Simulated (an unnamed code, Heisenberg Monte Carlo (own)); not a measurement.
# MnGa4: checking a spin model with pencil and paper

Task: from a short table of exchange couplings for MnGa4, derive the molecular field and what follows from it.

Method: PBE; plane-wave spin-polarised DFT, collinear, PAW, exchange couplings from one run's states; PAW set soft_1, in the unnamed code.

The experiments to compare with:

For MnGa4, cubic PtHg4 type (several Ga-flux-grown crystals glued together), “Antiferromagnetic ground state in the MnGa4 intermetallic compound” (2018, arxiv:1802.03256) gives, by magnetic susceptibility: ordering temperature (Neel temperature) 393 K [susceptibility measured in a 5 T field].

In doubt: couplings from runs with rigid moments are approximate, which bears on exchange couplings and what follows from them.

### Step 1. The starting structure

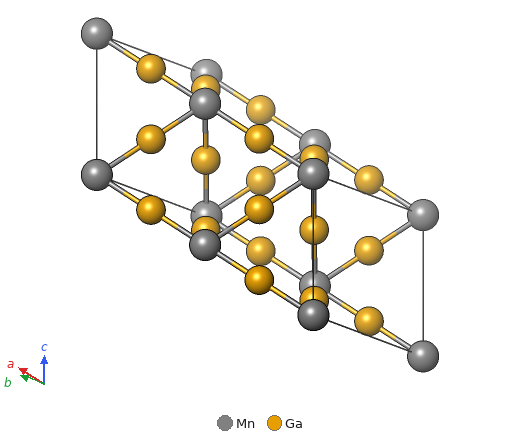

The cell as given, from a free direction (manganese grey, gallium orange). Some periodic images of atoms are drawn too.

### Step 2. The couplings

Input file input.yaml:

```yaml
crystal:
  lattice:
    - [-5.54372878, 5.54372878, 5.54372878]
    - [0.0, 0.0, 5.54372878]
    - [0.0, 5.54372878, 0.0]
  atoms:
    - { symbol: Mn, position: [0.0, 0.0, 0.0], spin: 1.1 }
    - { symbol: Mn, position: [0.5, 0.0, 0.0], spin: -1.1 }
    - { symbol: Ga, position: [0.75, 0.0, 0.5] }
    - { symbol: Ga, position: [0.25, 0.0, 0.5] }
    - { symbol: Ga, position: [0.75, 0.5, 0.0] }
    - { symbol: Ga, position: [0.25, 0.5, 0.0] }
    - { symbol: Ga, position: [0.25, 0.0, 0.0] }
    - { symbol: Ga, position: [0.75, 0.0, 0.0] }
    - { symbol: Ga, position: [0.75, 0.5, 0.5] }
    - { symbol: Ga, position: [0.25, 0.5, 0.5] }
magnetization:
  spin_polarized: true
kpoints:
  mp_grid: { grid: [4, 8, 8] }
  band_path:
    path:
      - [0.0, 0.0, 0.0]
      - [0.5, 0.0, 0.5]
      - [0.0, 0.0, 0.5]
      - [0.0, 0.0, 0.0]
      - [0.5, 0.5, 0.5]
      - [0.5, 0.0, 0.5]
      - [0.5, 0.5, 0.5]
    npoints: 11
hamiltonian:
  xc: pbe
  pseudopotentials: { kind: paw, paw: { folder: soft_1 } }
scf:
  occupations: { method: fermi_dirac, width: 0.05 }
  lower_state_search: "off"
output:
  write_bands: true
  eigenstates:
    nscf_kmesh: { grid: [5, 10, 10] }
    top_band: c134
    exchange_couplings: { magnetic: [{ species: Mn }] }
checkpoint:
  read: ground.run
```

The run is started by

```sh
dft run input.yaml --threads 4 --pin off --max-ram 8192MiB --backend cpu --events-out ev --progress --plain --runs-dir out
```

Numbers of over 12 decimals in the logs are rounded to 6 here.

Output:

```text
[...]
k-point 0 ↑: bands = [... 63 lower, 9.2931, 9.8091, 9.8091, 10.0948, 10.0948, 10.0948, 11.5305, 11.5305, ... 11 higher]
  k-point 1 ↑: bands = [... 63 lower, 9.3186, 9.4536, 9.6073, 10.3766, 10.5434, 10.5596, 11.5898, 11.6110, ... 11 higher]
  k-point 2 ↑: bands = [... 63 lower, 9.2781, 9.4035, 9.5324, 10.9239, 10.9286, 11.3077, 11.7944, 11.7944, ... 11 higher]
  k-point 18 ↓: bands = [... 63 lower, 9.7348, 10.1954, 10.1954, 13.9811, 13.9811, 13.9811, 14.0282, 14.0282, ... 11 higher]
[key lines of the parts left out:]
SCF converged after 2 iterations
Magnetization: -0.0000 μB (67.0000 up, 67.0000 down)
Free energy (F): -38063.619614 eV
Fermi energy:    11.172104 eV
```

Elapsed: 2.4 min, on 4 threads of Arm Neoverse N1, shared host; peak memory 1.5 GiB.

No rotation is typed; constrained moments failed or did not fit here, and the run fell back to rigid ones.

This run about the antiferromagnetic state, at rigid moments, gave the couplings below. The convention is E = −Σ J_ij e_i·e_j over ordered pairs of unit vectors, so every pair counts twice and J > 0 favours parallel moments. The Mn atoms that carry the moments see the same couplings, so one of them stands for all; s is +1 for neighbours whose moment is parallel in this state and −1 for opposed ones.

```csv
distance (Å),neighbours z,s,J (meV)
4.80,8,-1,-3.33
5.54,6,+1,5.66
7.84,12,+1,-0.0411
9.19,24,-1,-0.113
```

Shells beyond 9.19 Å are left out: from this cut on the running sum stays, over the next shells, within 2.5 % of the sum out to 9.6 Å, so closeness to the program's value is partly built in; the exercise shows the formula.

### Step 3. The molecular field

Replace the neighbours of one spin by their thermal mean, ⟨e_j⟩ = s_j m ẑ. Since each pair enters the energy twice, the spin feels E = −h e_z with h = 2 J₀ m and J₀ = Σ z s J. A classical unit vector in this field has m = L(h/k_BT), and the Langevin function starts as L(x) ≈ x/3. A solution with m ≠ 0 first appears where 2 J₀/(3 k_BT) = 1.

| distance (Å) | z × s × J | term (meV) | running J₀ (meV) | 2 J₀/3k_B (K) |
| --- | --- | --- | --- | --- |
| 4.80 | 8 × (-1) × (-3.33) | 26.6 | 26.6 | 206 |
| 5.54 | 6 × (+1) × (5.66) | 34.0 | 60.6 | 469 |
| 7.84 | 12 × (+1) × (-0.0411) | -0.493 | 60.1 | 465 |
| 9.19 | 24 × (-1) × (-0.113) | 2.71 | 62.8 | 486 |

With k_B = 0.08617 meV/K: T = 2 × 62.82 / (3 × 0.08617) = 486 K. The program, summing all shells, gives 470 K.

### Step 4. Energies of other orders

The energy of a collinear order is −Σ z s J a spin, with the signs s of that order. Summed by program over every pair out to 9.6 Å, against the free energies of self-consistent runs at a smearing of 0.05 eV (meV a magnetic atom, above «antiferro q=(1/2,1/2,1/2) +−»; q in fractions of the reciprocal vectors of the smallest cell):

| typed order | from the couplings | self-consistent | largest moment (μB) |
| --- | --- | --- | --- |
| ferro + | 58.7 | 39.4 | 0.69 |
| antiferro q=(0,0,1/2) +− | 73.9 | 69.9 | 0.46 |

### Step 5. Summary of results

| Item | Value |
| --- | --- |
| J₀ from the table | 62.8 meV |
| mean-field temperature by hand | 486 K |
| mean-field temperature of the program | 470 K |

**Reading.** The table gives J₀ = 62.8 meV and a mean-field temperature of 486 K, 3.5 % from the program's value. Summed by distance, the neighbours at 5.54 Å support the order most, with 34.0 meV. The couplings miss the energies of the other orders by up to 49 %; leaving out the last 1 Å of pairs moves the sums by up to 5.41 meV. Fluctuations lower the estimate: 360 K by Tyablikov, 365 K by Monte Carlo (own code), smoothed heat-capacity peak and 404 K by its susceptibility peak, against 470 K in mean field.

**Limits.** The temperatures are classical; quantum spins would order higher, so which level comes nearest to experiment can rest on a cancellation. On simple test lattices, Monte Carlo cells of this size put the heat-capacity peak about 5 % under the transition. This exercise is set only for crystals whose listed pairs give the program's mean-field value within 4 %, so that agreement is no test of the method. Temperatures are for classical spins of fixed length. Couplings at rigid moments can miss size and sign. The cell is a computed entry of a database, at its computed volume; whether it is the phase that this substance takes at low temperature was not checked, so the results belong to this structure alone. The program's own search for lower states was off in the run that this rests on.

Comparison with the measured values:

```
                quantity  measured  mean field, by hand     Tyablikov  Monte Carlo (own code), smoothed heat-capacity peak  its susceptibility peak
ordering temperature (K)       393        486 (+23.7 %)  360 (-8.4 %)                                         365 (-7.2 %)             404 (+2.7 %)
```

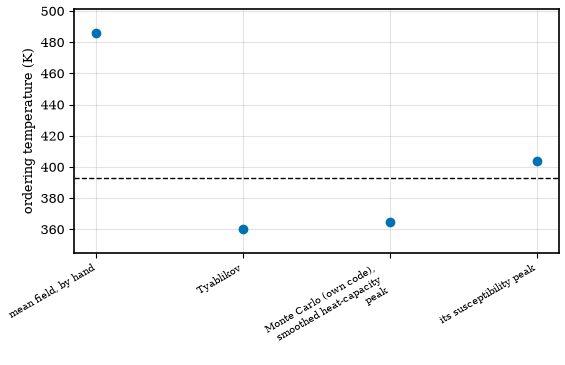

The ordering temperature by level; the dashed line is the measured value.

Measured values from arxiv:1802.03256 (2018).

Verdict: For the ordering temperature, of the levels listed nearest comes its susceptibility peak (+2.7 %) and farthest mean field, by hand (+23.7 %). No cell relaxation is part of this session.

[Logs and program files are shortened in this print: banners, set-up blocks, solver, clock and traceback lines can be left out without a mark of their own.]

[Logs are printed without paths, hosts, clocks, repeated set-up lines and the standing remarks that a program may print on its own settings, such as how far it seeks lower states.]

[Hosts, paths, dates, database ids (printed as entryN), source tags and the programs' standing remarks are cut or masked in the printed files.]

[Where a cell is said to come from a database of computed structures, the database is the Materials Project.]
